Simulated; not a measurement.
# The crystal structure of Ba₂YOsO₆

Ba₂YOsO₆ (space group Fm3̄m, No. 225); a = 8.376 Å. This is the relaxed structure, by PBE with D3(BJ) dispersion.

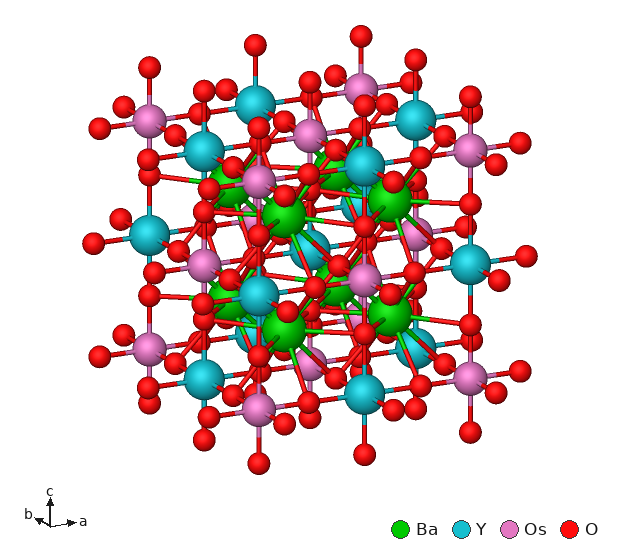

Atoms beyond the cell are drawn where they complete the neighbours of those inside.

**By how many O atoms is Ba surrounded, and in which shape?** Twelve O, at the corners of a cuboctahedron, 2.96 Å away.

**How many O atoms surround each Y, and how are they arranged?** Six O, at the corners of a regular octahedron, 2.22 Å away.

**How many O atoms surround each Os, and how are they arranged?** Six O, at the corners of a regular octahedron, 1.97 Å away.

**And seen from O: to which atoms is it bound?** To four Ba, one Os and one Y.

The run (cell relaxation, PBE+D3(BJ), spin-polarised, Ba2YOsO6, 10 atoms, k-mesh 6×6×6, cutoff 420 eV) took 74 s on 4 threads of Arm Neoverse N1, shared host.
